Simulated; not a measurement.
## Run report: Ga, band-structure calculation

Ga (P4₁32, 4 atoms in the cell), computed with DFT PBE, scalar-relativistic, plane waves, PAW, no spin polarisation.

The structure was made by a generator, so it may or may not be a known phase.

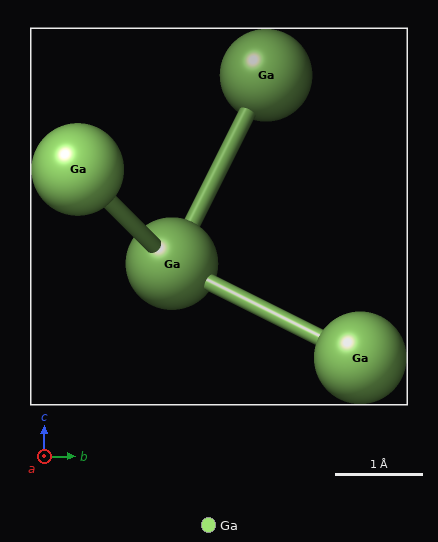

**Figure 1.** The input geometry (ball-and-stick view of the cell of the calculation, along the a axis). Near neighbours in the crystal (not all of them lie inside the picture): Ga has 6 Ga at 2.67 Å.

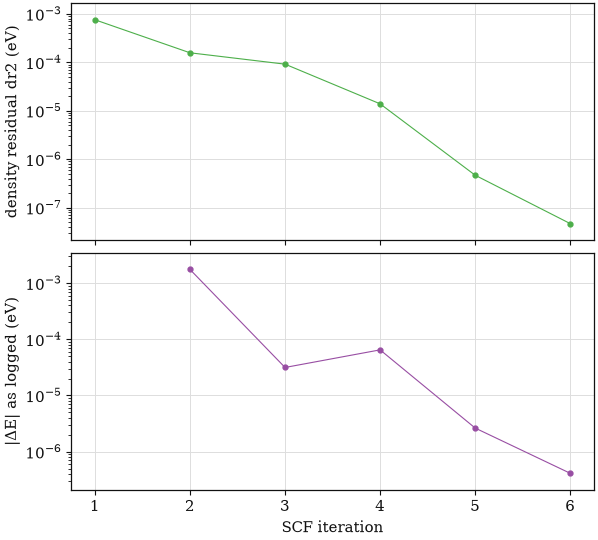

**Figure 2.** Convergence of the self-consistent field: density residual dr2 and size of the energy change against the SCF iteration. The residual falls at every step.

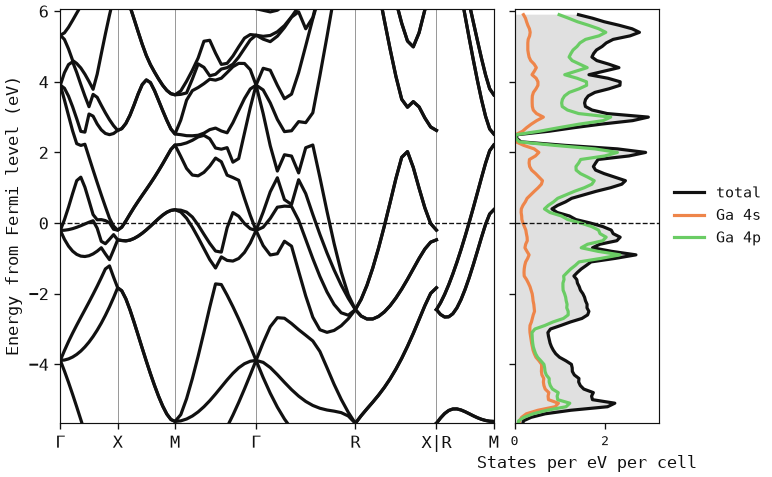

**Figure 3.** Band structure along Γ–X–M–Γ–R–X|R–M and density of states (projected on Löwdin-orthogonalised atomic shells), with energies from the Fermi level. Bands cross the Fermi level: a metal at this level of theory.

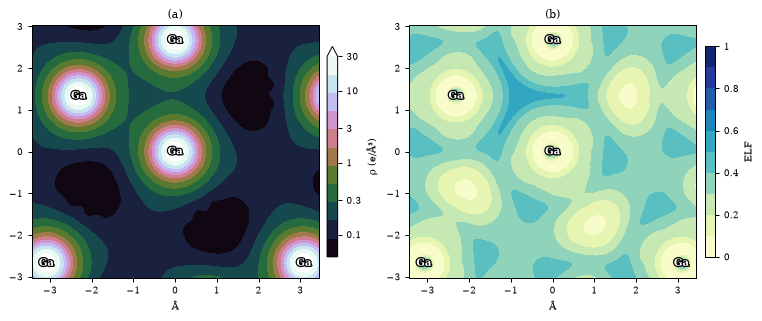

**Figure 4.** (a) valence pseudo-density; (b) electron localisation function on the (111) plane of the conventional cell. The section cuts through Ga sites. Ga–Ga (2.67 Å): the density is about 0.27 e/Å³ at the midpoint; the ELF is about 0.50 at the midpoint (metallic bonding. Away from the nuclei the density in this plane falls to 0.05 e/Å³ at its lowest. The ELF has a maximum of about 0.55 in the space between the atoms. The fields are those of the smooth PAW valence density.

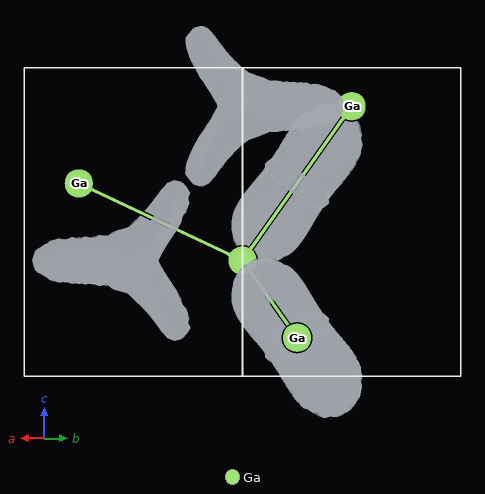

**Figure 5.** Isosurface of the ELF at 0.45 (grey), seen along [110]. Core shells and regions of very low density are left out. Sticks mark near contacts. The outline is the cell set on symmetry axes. Profiles from the grid: Ga–Ga (2.67 Å): the ELF is about 0.50 at the midpoint, as expected for nearly free electrons, as in a simple metal.

The input and output of the run follow.

Input:
```yaml
crystal:
  lattice:
    - [4.3653200328, 0.0, 0.0]
    - [0.0, 4.3653200328, 0.0]
    - [0.0, 0.0, 4.3653200328]
  atoms:
    - { symbol: Ga, position: [0.875, 0.125, 0.625] }
    - { symbol: Ga, position: [0.375, 0.375, 0.375] }
    - { symbol: Ga, position: [0.125, 0.625, 0.875] }
    - { symbol: Ga, position: [0.625, 0.875, 0.125] }
basis:
  ecutwfc: 420
kpoints:
  mp_grid: { grid: [10, 10, 10] }
  band_path:
    path:
      - [[0.0, 0.0, 0.0], [0.0, 0.5, 0.0], [0.5, 0.5, 0.0], [0.0, 0.0, 0.0], [0.5, 0.5, 0.5], [0.0, 0.5, 0.0]]
      - [[0.5, 0.5, 0.5], [0.5, 0.5, 0.0]]
    npoints: 14
hamiltonian:
  xc: pbe
scf:
  occupations: { method: gaussian, width: 0.1 }
  n_extra_bands: 10
output:
  forces: true
  stress: true
  eigenvalues: true
  populations: true
  dos: { projected: true, de: 0.02, nscf_kmesh: { grid: [12, 12, 12] } }
  bader: true
  write_density: true
  write_potential: true
  elf: true
  volumetric_format: npy
```

Launched with:
```bash
dft run input.yaml --threads 1 --pin off --max-ram 2560MiB --backend cpu --events-out ev --progress --plain --runs-dir out
```

The program's output:
```
scf.n_extra_bands = 10 over 26 filled bands (N_el = 52.0): the run solves 36 bands
Engine: dft, aarch64-unknown-linux-gnu
Pseudopotentials: kind: paw
Pseudopotential: Ga, paw, valence charge 13, recommended cutoff 420 eV (normal), Ga.paw
Functional definition: PBE
  parameter kappa = 0.804
  parameter beta = 0.06672455060314922
  exchange = pbe_x(kappa = kappa, mu = beta*pi^2/3)
  correlation = pbe_c(beta = beta)
Crystal: 4 atoms, lattice volume = 83.186 Å³
Basis set: ecut = 420 eV, 1647 PW (Γ), exchange–correlation on 60×60×60 points (8 copies of the dense FFT grid, shifted against one another)
Bands: 36, of which v1, the nominal top of the filled ones, is band 26 counted from 1 (25 counted from 0)
Symmetry: 24 space group operations
Space group: P4132 (ITA 213), of the structure as read, at distance tolerance 4.4e-5 Å
k-points: 56 of 1000 (time reversal used)
Non-local potential: Ga, projectors of the file, l = 0: 2, l = 1: 2, l = 2: 3, l = 3: 1
PAW form: soft (Blöchl's): semilocal exchange-correlation on the pseudo side does not see the compensation charge
PAW one-centre angular grid: Ga, 590 points (default); XC on 64 Gauss nodes
Initial density: superposition of atomic densities (neutral atoms: chi_scale 0, normalization atom), corrected by the library's trained network
Initial wavefunctions: pseudopotential atomic-orbital guess
Functional: x = pbe(κ = 0.804, μ = 0.2195149727645171), c = pbe(β = 0.06672455060314922)
SCF iter   1: F=—  HF=-15131.697899 eV  |F-HF|=—  |Δ(HF+E_count)|=         —  Δρ=1.17e-3  dr2=7.54e-4  ethr=1.77e-3  ⟨swp⟩=5.3  Hψ=7773  notcnv=0  defer=66
preconditioner: auto → Kerker (q_TF=auto, 2.523 Å⁻¹)  [metal: Δε(μ)=0.028 eV  Ē_g=17.817 eV  σ=0.100 eV  W_gap=0.16  n_scr=26 (ndim 8)  ℏωp=29.4 eV  f_vac=0.000  D(μ)=1.53/eV (n_scr^D=6)]
SCF iter   2: F=—  HF=-15131.696150 eV  |F-HF|=—  |Δ(HF+E_count)|=   1.75e-3  Δρ=5.62e-4  dr2=1.57e-4  ethr=1.45e-6  ⟨swp⟩=2.0  Hψ=3592  notcnv=0  defer=75
SCF iter   3: F=—  HF=-15131.696118 eV  |F-HF|=—  |Δ(HF+E_count)|=   3.15e-5  Δρ=3.64e-4  dr2=9.15e-5  ethr=3.03e-7  ⟨swp⟩=2.0  Hψ=2950  notcnv=0  defer=75
SCF iter   4: F=—  HF=-15131.696183 eV  |F-HF|=—  |Δ(HF+E_count)|=   6.48e-5  Δρ=1.33e-4  dr2=1.39e-5  ethr=1.76e-7  ⟨swp⟩=2.0  Hψ=3262  notcnv=0  defer=75
SCF iter   5: F=—  HF=-15131.696180 eV  |F-HF|=—  |Δ(HF+E_count)|=   2.63e-6  Δρ=3.28e-5  dr2=4.68e-7  ethr=2.68e-8  ⟨swp⟩=2.0  Hψ=3292  notcnv=0  defer=75
SCF iter   6: F=-15131.696181 eV  HF=-15131.696181 eV  |F-HF|=6.15e-8  |Δ(HF+E_count)|=   4.12e-7  Δρ=1.10e-5  dr2=4.70e-8  ethr=1.92e-10  ⟨swp⟩=11.8  Hψ=13684  notcnv=0
SCF 1 converged in 6 iterations: F = -15131.696181 eV  dr2 = 4.70e-8
  greatest PAW one-centre occupation: 0.994 electrons in one spin orbital (limit 2), on the Ga atom at site 3 (counted from 0), in its partial waves of l = 2
NSCF: frozen V_eff on 86 k-points
NSCF: frozen V_eff on 84 k-points
SCF converged after 6 iterations
Free energy (F): -15131.696181 eV
Harris-Foulkes:  -15131.696181 eV  (|F-HF|=6.15e-8)
Internal energy: -15131.688538 eV  (E = F + TS)
E sigma→0 (E₀):  -15131.692359 eV
Entropy (-TS):   -0.007643 eV (-1.911 meV/atom)
Fermi energy:    8.147081 eV
--- Per-component energies (eV) ---
  E_band       = -216.455638
  E_kinetic    = 459.134458
  E_local      = -7734.849350  (includes V_loc(G=0)·N_el)
  E_nonlocal   = 1689.461385
  E_hartree    = 3613.579531
  E_xc         = -276.572510
  E_vxc        = -231.578891  (∫ρ·V_xc dr)
  E_paw        = -7944.008701  (= ΣΔE_a)
  E_vpaw       = -1625.758319  (= ΣTr[D̂ρ^β])
  E_aug_tail   = -0.000468  (compensation charges beyond the density's cutoff)
  E_ewald      = -4938.432883
  E_smearing   = -0.007643  (= −TS)
  E_closure    = 0.000000  (closes the sum)
  Σ components = -15131.696181   (vs F -15131.696181, Δ=0.00e0)
--- Forces (eV/Å), atoms counted from 1 ---
  atom   1  Ga    -0.00000000     0.00000000    -0.00000000
  atom   2  Ga    -0.00000000     0.00000000     0.00000000
  atom   3  Ga    -0.00000000    -0.00000000     0.00000000
  atom   4  Ga    -0.00000000    -0.00000000     0.00000000
  max |Σ_I F_I| component: 8.85e-17 eV/Å
--- Stress (GPa, compression-positive) ---
        0.034659       0.000000      -0.000000
       -0.000000       0.034659      -0.000000
        0.000000      -0.000000       0.034659
  P = ⅓ Tr σ = 0.0347 GPa (0.347 kbar)
--- Band table (eV; the first three rows and the last of 56) ---
  k-point 0: bands = ["-6.8349", "-6.8349", "-6.8349", "-6.6853", "-6.6680", "-6.6680", "-6.6680", "-6.6302", "-6.6302", "-6.6302", "-6.5813", "-6.5813", "-6.4521", "-6.4521", "-6.4521", "-6.4307", "-6.4307", "-6.4307", "-6.3353", "-6.3353", "-2.2795", "4.2588", "4.2588", "4.2588", "7.9378", "7.9378", "7.9378", "12.0519", "12.0519", "12.0519", "13.4664", "13.4664", "14.2158", "14.2158", "14.2158", "16.8911"]
  k-point 1: bands = ["-6.8375", "-6.8315", "-6.8311", "-6.7013", "-6.6900", "-6.6679", "-6.6480", "-6.6291", "-6.6198", "-6.6104", "-6.5910", "-6.5840", "-6.4804", "-6.4592", "-6.4557", "-6.4464", "-6.4198", "-6.3865", "-6.3381", "-6.3369", "-2.2028", "3.3652", "4.3418", "4.9847", "7.3765", "7.9828", "8.9052", "10.8414", "11.5033", "12.7076", "12.8191", "13.8467", "14.4198", "14.5752", "14.6141", "17.3049"]
  k-point 2: bands = ["-6.8376", "-6.8263", "-6.8203", "-6.7289", "-6.7102", "-6.6687", "-6.6384", "-6.6288", "-6.6109", "-6.5900", "-6.5792", "-6.5769", "-6.5311", "-6.4671", "-6.4651", "-6.4431", "-6.4025", "-6.3500", "-6.3476", "-6.3379", "-1.9726", "2.3646", "4.5906", "5.6048", "7.2000", "8.1012", "9.2995", "10.5243", "10.5424", "11.8710", "12.4366", "14.4063", "14.8135", "14.9898", "15.5914", "17.3198"]
  k-point 55: bands = ["-6.7673", "-6.7673", "-6.7673", "-6.7673", "-6.7336", "-6.7336", "-6.7336", "-6.7336", "-6.5381", "-6.5381", "-6.5381", "-6.5381", "-6.4402", "-6.4402", "-6.4402", "-6.4402", "-6.4098", "-6.4098", "-6.4098", "-6.4098", "2.4766", "2.4766", "2.4766", "2.4766", "5.6973", "5.6973", "5.6973", "5.6973", "17.7855", "17.7855", "17.7855", "17.7855", "18.2582", "18.2582", "18.2582", "18.2582"]
--- Löwdin populations: 4 sites ---
  site symbol       q [e]
     0     Ga     12.9823
     1     Ga     12.9823
     2     Ga     12.9823
     3     Ga     12.9823
  spilling = 0.001361 (of n_electrons = 52.000000)
--- Bader charges: 4 sites ---
  site symbol  charge [e]  shift [e]
     0     Ga      0.0000     0.0000
     1     Ga      0.0000     0.0000
     2     Ga      0.0000     0.0000
     3     Ga      0.0000     0.0000
  estimated error of the sums over rays = 1.7e-4 e
```

File bader_charges.tsv:
```
# site	symbol	x_ang	y_ang	z_ang	partial_charge_e	electrons	volume_ang3	relative_density_drop	shared_charge_e	partial_wave_shift_e
# quadrature_error_electrons = 1.7e-4
0	Ga	3.8197	0.5457	2.7283	0.00001	30.99999	20.80	-	0.00001	0.00000
1	Ga	1.6370	1.6370	1.6370	0.00000	31.00000	20.80	-	0.00000	0.00000
2	Ga	0.5457	2.7283	3.8197	0.00000	31.00000	20.80	-	0.00000	0.00000
3	Ga	2.7283	3.8197	0.5457	-0.00001	31.00001	20.80	-	-0.00001	0.00000
```

File populations.tsv:
```
# site	symbol	l	j	q
# orbitals = lowdin
# n_electrons = 52.000000
# spilling = 0.001361
0	Ga	0_4S	-	1.178840
0	Ga	1_4P	-	1.819341
0	Ga	2_3D	-	9.984131
1	Ga	0_4S	-	1.178840
1	Ga	1_4P	-	1.819341
1	Ga	2_3D	-	9.984131
2	Ga	0_4S	-	1.178840
2	Ga	1_4P	-	1.819341
2	Ga	2_3D	-	9.984131
3	Ga	0_4S	-	1.178840
3	Ga	1_4P	-	1.819341
3	Ga	2_3D	-	9.984131
```

Results in brief:

| quantity | value |
| --- | --- |
| outcome | converged |
| space group (tolerance 0.01 Å) | P4₁32 (213) |
| electrons treated | 52 |
| free energy | −15131.6962 eV |
| Fermi energy | 8.147 eV |
| gap on the k-point mesh | none (metallic) |
| pressure | 0.03 GPa |
| largest force (length of the vector) | under 0.001 eV/Å |
| hardware | 1 thread of Arm Neoverse V2, 24 GiB of memory available, shared host |
| wall time | 72 s |
| peak memory | 0.43 GiB |
